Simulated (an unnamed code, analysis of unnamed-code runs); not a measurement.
# V_S-F_S in monolayer BiS2: energy, spin and levels, part 3 of 3

Question: what does V_S-F_S cost in monolayer BiS2, which spin state does it take, and where do its states lie against the vacuum level? Model: a cell of 36 host atoms with 2 S taken out and 1 F put in, with vacuum above and below.

unnamed code; plane-wave PAW DFT, PBE; supercells relaxed in a periodic cell with vacuum, the primitive cell and the final single points with the Coulomb interaction cut along the normal.

So far. Step 4 (Band edges against the vacuum level): The band edges were searched for over the zone, on the density of this mesh. The valence top lies 5.71 eV and the conduction bottom 4.23 eV below the vacuum level: a gap of 1.47 eV. Step 5 (Relaxing the neutral defect): With the common shift of the atoms taken out, the largest displacement is 0.69 Å, and the sheet with its defect is 0.10 Å thicker than the perfect one.

### 6. Energies and states on the vacuum scale

Level of this step: plane-wave PAW DFT, PBE, Coulomb cut-off along the normal; single point of a defect in a monolayer on the structure relaxed with PBE (unnamed code).

Single points with the cut-off give energies without the images along the normal, and levels against the vacuum; the images in the plane remain.

The cell differs from the one that the last finished run ended in (c 17.000 → 33.000 Å).

q0_M1.point.pbe/input.yaml reads:

```yaml
crystal:
  lattice:
    - [15.70912329, -0.23361147, 0.0]
    - [-3.04104643, 11.93451618, 0.0]
    - [0.0, 0.0, 33.0]
  atoms:
    - { symbol: Bi, position: [0.49165965, 0.33348546, 0.48572055] }
    - { symbol: Bi, position: [0.19860529, 0.23786579, 0.51330956] }
[... 4 atom lines left out ...]
    - { symbol: Bi, position: [0.49147699, 0.6613891, 0.4864557] }
    - { symbol: Bi, position: [0.19859206, 0.56132572, 0.51340122] }
[... 1 atom line left out ...]
    - { symbol: F, position: [0.27363294, 0.42378834, 0.49161114] }
[... 17 atom lines left out ...]
    - { symbol: S, position: [0.59709127, 0.53325025, 0.45298873] }
[... 6 atom lines left out ...]
    - { symbol: S, position: [0.89158725, 0.7982154, 0.52411754] }
  periodic: [true, true, false]
basis:
  ecutwfc: 420
  xc_grid: 2
hamiltonian:
  xc: pbe
kpoints:
  mp_grid: { grid: [2, 1, 1] }
magnetization:
  spin_polarized: true
  initial_magnetization: 1
  spin_locking: { lock_magnetization: hard }
scf:
  occupations: { method: fixed }
  max_iter: 60
output:
  forces: true
  eigenvalues: true
  eigenstates: { localisation: true }
  populations: true
  band_densities: [{ bands: [v1, v1] }, { bands: [c1, c1] }]
  write_density: true
  write_potential: true
  volumetric_format: npy
checkpoint:
  write: "../q0_M1.point.pbe.run"
  compress: false
  write_wavefunctions: false
  write_every: 100000
```

The run is started by

```
$ dft run input.yaml --threads 4 --pin off --max-ram 10362MiB --backend cpu --events-out ev --progress --plain --runs-dir out
```

Numbers of over 12 decimals in the logs are rounded to 6 here.

The program printed:

```text
[...]
Crystal: 35 atoms, lattice volume = 6163.422 Å³
Basis set: ecut = 420 eV, 120499 PW (Γ), exchange–correlation on 216×180×450 points (8 copies of the dense FFT grid, shifted against one another)
Bands: 195, of which v1, the nominal top of the filled ones, is band 160 counted from 1 (159 counted from 0)
Symmetry: 1 space group operations
[...]
k-points: 2
[...]
Starting moments: Σ|m| = 1 μB on 35 of 35 sites
[...]
SCF iter   1: F=—  HF=-169429.712889 eV  |F-HF|=—  |Δ(HF+E_count)|=         —  Δρ=9.13e-3 (↑8.78e-3 ↓9.13e-3)  dr2=3.71e1  dr2_m=1.40e-2  M=1.000 μB ∫|m|=1.007 μB  β_m=0.30  ethr=3.10e-3  ⟨swp⟩=7.0  Hψ=3362  notcnv=0  defer=122
[...]
SCF iter  17: F=-169419.673150 eV  HF=-169419.673150 eV  |F-HF|=2.91e-10  |Δ(HF+E_count)|=   1.05e-9  Δρ=6.63e-8 (↑5.83e-8 ↓6.63e-8)  dr2=6.04e-10  dr2_m=1.56e-10  M=1.000 μB ∫|m|=1.120 μB  ethr=1.45e-12  ⟨swp⟩=8.8  Hψ=4662  notcnv=0
SCF 1 converged in 17 iterations: F = -169419.673150 eV  dr2 = 6.04e-10
[...]
WARN: The output density's exchange-correlation potential varies sharply where the density is thin. Do not read a vacuum level from v_tot or v_xc, or from such a field of the output density. [...]
SCF converged after 17 iterations
[...]
the last check of whether an eigenvalue changes by more than its tolerance under the output density was not made (no_room)
Magnetization: 1.0000 μB (160.0000 up, 159.0000 down)
Absolute magnetization: 1.1252 μB (∫|ρ↑−ρ↓|, with the PAW one-centre terms)
[...]
Per-site moments (μB) at R_I (Å): [(0.055634, 1.051520), (0.00550439, 0.987831), (0.00834413, 1.061089), [... 32 left out ...]
Free energy (F): -169419.673150 eV
[...]
Internal energy: -169419.673150 eV  (E = F + TS)
E sigma→0 (E₀):  -169419.673150 eV
Fermi energy:    -4.457858 (↑ -4.457858, ↓ -5.797278) eV
[...]
--- Forces (eV/Å), atoms counted from 1 ---
  atom   1  Bi     0.00759155     0.00241211     0.00171099
  atom   2  Bi     0.00091766    -0.00988636    -0.00493424
  [... 1 atom left out ...]
  atom   4  S      0.00537070    -0.00977602    -0.00332911
  [... 1 atom left out ...]
  atom   6  S     -0.00355676     0.00007363     0.00381965
  atom   7  Bi     0.01699546    -0.00312385     0.00008768
  atom   8  Bi     0.00518170     0.00016221     0.00494291
  atom   9  S     -0.00027694     0.00118862    -0.01053792
  atom  10  F     -0.01255810     0.01471439    -0.00163569
  [... 4 atoms left out ...]
  atom  15  S     -0.00076511     0.01274798     0.00044371
  [... 12 atoms left out ...]
  atom  28  S     -0.00568739     0.00557104    -0.00471835
  [... 7 atoms left out ...]
  max |Σ_I F_I| component: 2.56e-6 eV/Å
--- Band table (eV) ---
[...]
[... further k-points left out ...]
  ° read free of the cell's end (the report's vacuum.weakly_bound_levels)
--- Löwdin populations: 35 sites ---
  site symbol       q [e]    m [muB]
     0     Bi     14.2698     0.2278
     1     Bi     14.0338     0.0287
  [... 1 atom left out ...]
     3      S      6.2479     0.0023
  [... 1 atom left out ...]
     5      S      6.2429     0.0019
     6     Bi     14.2661     0.2158
     7     Bi     14.0375     0.0284
     8      S      6.4458     0.0057
     9      F      7.5896     0.0036
  [... 4 atoms left out ...]
    14      S      6.2461     0.0024
  [... 12 atoms left out ...]
    27      S      6.4259    -0.0050
  [... 7 atoms left out ...]
  spilling = 0.005692 (of n_electrons = 319.000000)
--- Band densities, each state counted as filled ---
  window                                       electrons  max residual (eV)  cut levels
  bands: [v1, v1]                    1.000000 + 1.000000             2.7e-4           0
  bands: [c1, c1]                    1.000000 + 1.000000             3.7e-4           0
```

It took 6.4 min on 4 threads of Arm Neoverse V1, shared host; peak memory 8.9 GiB.

With the cut-off the largest force on the relaxed structure is 0.027 eV/Å, so the structure stays at rest.

From eigenstates.tsv, first k-point; energies on the run's zero. The participation number counts the atoms that a state is spread over, of 35; bands count from 0.

```tsv
spin	band	energy (eV)	occupation	participation	largest share on	share
down	153	-6.118	1.00	10.6	S17	0.18
down	154	-6.111	1.00	15.8	S4	0.11
down	155	-6.072	1.00	18.1	S15	0.08
down	156	-5.969	1.00	12.6	S4	0.15
down	157	-5.944	1.00	13.6	S15	0.14
down	158	-5.797	1.00	15.4	S29	0.11
down	159	-4.332	0.00	21.8	Bi1	0.11
down	160	-4.104	0.00	26.3	Bi1	0.06
down	161	-3.695	0.00	21.5	Bi1	0.10
down	162	-3.536	0.00	25.0	Bi1	0.07
down	163	-3.476	0.00	28.4	Bi13	0.07
up	154	-6.117	1.00	15.8	S4	0.11
up	155	-6.080	1.00	18.1	S15	0.09
up	156	-5.975	1.00	12.3	S4	0.16
up	157	-5.953	1.00	13.4	S15	0.14
up	158	-5.801	1.00	15.3	S29	0.11
up	159	-4.500	1.00	15.2	Bi1	0.15
up	160	-4.147	0.00	26.4	Bi13	0.06
up	161	-3.788	0.00	24.6	Bi1	0.08
up	162	-3.576	0.00	23.8	Bi1	0.09
up	163	-3.526	0.00	29.2	Bi13	0.06
up	164	-3.435	0.00	26.0	Bi19	0.08
```

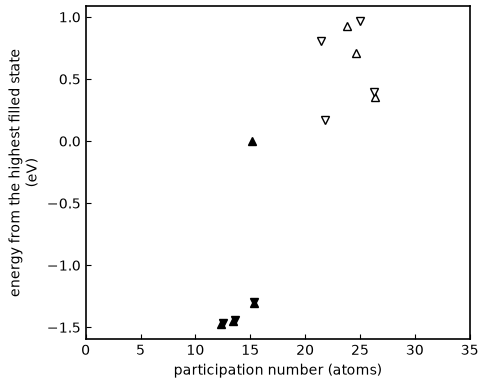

States next to the filling edge at the first k-point: energy against spread. Filled marks are occupied, open marks empty; triangles up and down are the spins.

Under PBE at the first k-point of a 2×1×1 Γ-centred mesh, the highest filled state is spin up, spread over 15 of 35 atoms, and the lowest empty one, 0.17 eV above it, is spin down, spread over 22 of 35 atoms.

Löwdin populations of the atoms near the centre, and their excess over far atoms of the same element, which can also hold differences between inequivalent host sites (the log counts sites from 0):

```tsv
atom	distance from the centre (Å)	electrons	excess
F10	1.10	7.590	-
Bi2	3.00	14.034	-0.136
Bi8	3.00	14.037	-0.133
Bi7	3.05	14.266	0.096
Bi1	3.05	14.270	0.100
S28	4.15	6.426	0.097
S9	4.16	6.446	0.117
S6	4.17	6.243	-0.086
```

The largest moments in the atoms' spheres: Bi1 0.06, Bi7 0.05, S22 0.03, S34 0.03, S21 0.02, Bi12 0.02 μB.

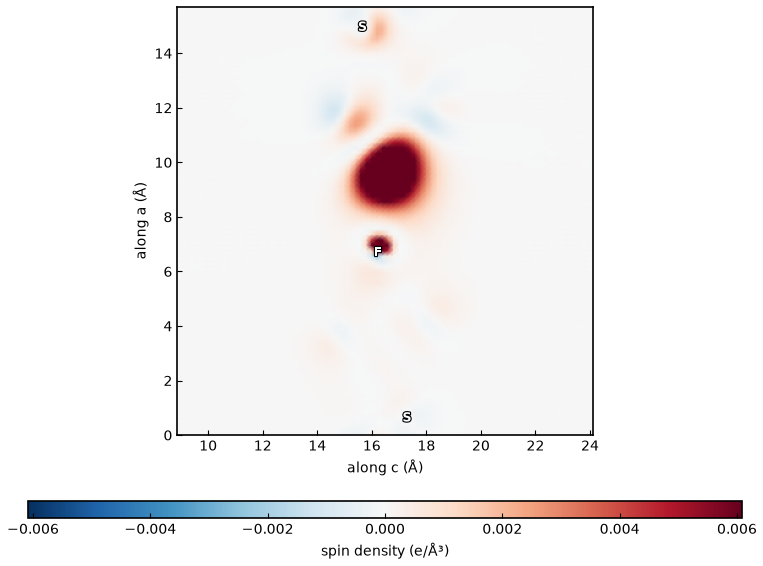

Spin density in the ca plane at fractional y = 0.448, through the centre, with atoms of F and S within 0.45 Å of it. The far vacuum is left out of the map.

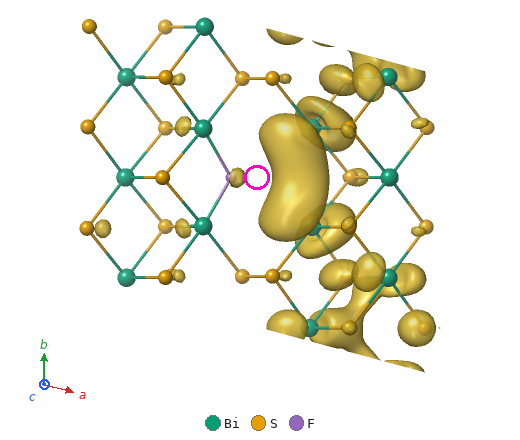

Surfaces of spin density = ±0.0046 e/Å³, which hold about 50 % of the integral of its size. The two colours are the two signs. A ring marks the centre wherever it is empty.

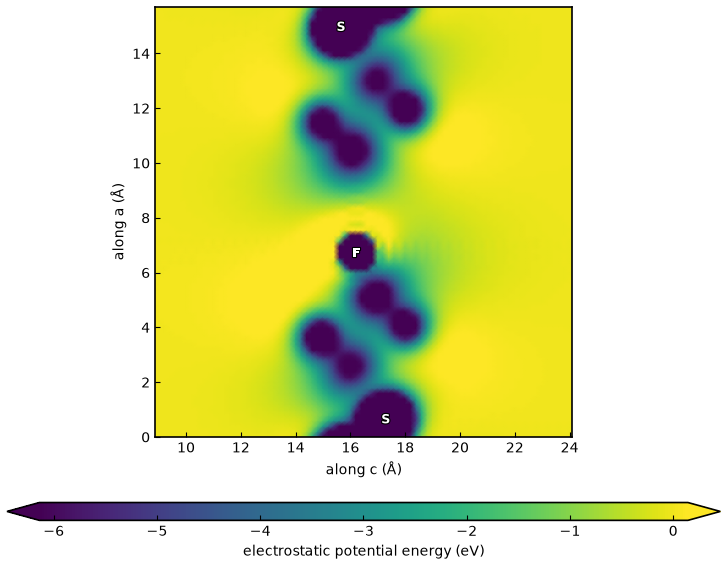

Electrostatic potential energy in the ca plane at fractional y = 0.448, through the centre, with atoms of F and S within 0.45 Å of it. With pseudopotentials it is smooth inside the atoms' cores, unlike the true potential. The far vacuum is left out of the map.

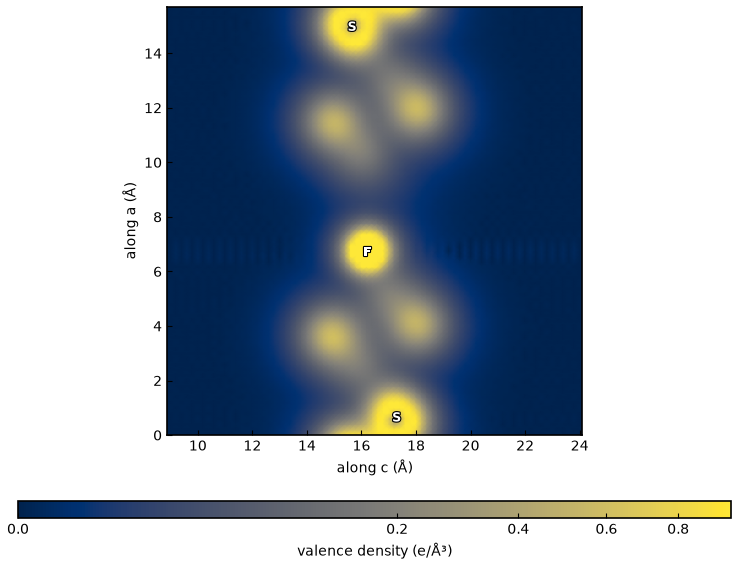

Valence density in the ca plane at fractional y = 0.448, through the centre, with atoms of F and S within 0.45 Å of it. It is the smooth field of the valence electrons, not physical close to the nuclei. The colour scale is stretched toward low values. The far vacuum is left out of the map.

Formation energy from total energies, with S (S12 rings, Pnnm; not the stable S8 form) and F (F2 molecule) as references:

```tsv
total moment (μB)	formation energy (eV)
1	-1.61
```

At the limits that the elements set: -2.34 eV (Bi-rich) and -1.61 eV (S-rich); other compounds of these elements are not counted.

### 7. Outcome

```json
{"valence top of the perfect sheet below vacuum": "5.71 eV", "gap of the perfect sheet (PBE)": "1.47 eV", "largest displacement, common shift taken out": "0.69 Å", "atoms nearest to the centre": "F 1.10, Bi 3.00, Bi 3.00, Bi 3.05, Bi 3.05, S 4.15, S 4.16, S 4.17, S 4.17, S 4.18, S 4.18 Å", "formation energy, elements as references (PBE)": "-1.61 eV", "moment of the lowest state among those obtained": "1 μB", "levels over 0.1 eV inside the gap, on about a quarter of the atoms or fewer": "0", "further levels over 0.1 eV inside the gap, spread wider": "1"}
```

In words: Under PBE the neutral defect costs -1.61 eV against the perfect sheet and the elements' reference phases, so it is downhill from them, with the moment held at 1 μB, the only one obtained. At the first k-point no level inside the gap and clear of its edges is confined to about a quarter of the atoms or fewer. 1 more level lies inside the gap, spread over more atoms. Not obtained: single point, charge 0, LDA at 1 μB (time limit) and single point, charge 0, PBEsol at 1 μB (time limit). What this leaves open: the images lie 12.3 Å apart in the plane; semilocal functionals make the gap too small and spread bound carriers; Kohn–Sham levels are not transition levels, and excitons, strong in sheets, are left out; spin–orbit coupling, which matters for the heavy atoms here, is left out; the binding of the gas molecule that sets a chemical potential is uncorrected; a free-standing sheet, no substrate.

[Logs are printed without paths, hosts, clocks, repeated set-up lines and the standing remarks that a program may print on its own settings, such as how far it seeks lower states.]

[Hosts, paths, dates, database ids (printed as entryN), source tags and the programs' standing remarks are cut or masked in the printed files.]

[Maps of the electrostatic potential energy from the unnamed code leave out the sawtooth potential of an applied field or a dipole correction, so their vacuum need not be flat.]
